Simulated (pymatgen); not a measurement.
# What a change of the lattice constants does to the lines of Rb₂NaFeF₆

Rb₂NaFeF₆ (space group Fm3̄m, No. 225), with a = 8.462 Å. Kinematic patterns for Mo Kα radiation (0.7107 Å), computed for this cell and for copies with all axes scaled by −1.0 % and +1.0 %.

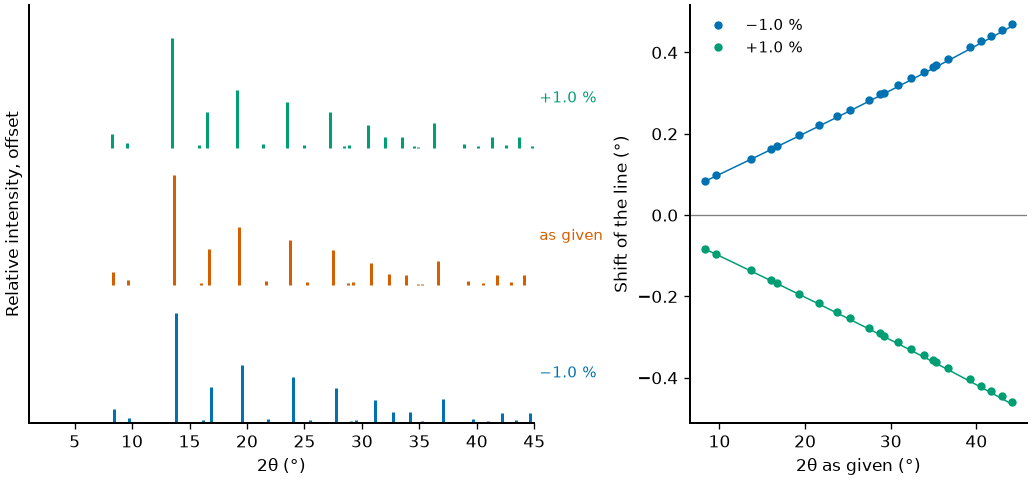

When every axis shrinks by 1.0 %, (111) at 8.34° moves by 0.08° and (840) at 44.12° by 0.47°. Differentiating Bragg's law gives Δ(2θ) = −2 tan θ · Δd/d (the curves on the right), so the same strain shifts lines at high angles most. That's why lattice constants are best taken from them.

Run times and hardware (pymatgen, X-ray powder pattern, Rb2NaFeF6): 2 runs, 1.3 s each, on 1 thread of Arm Neoverse V2, shared host.
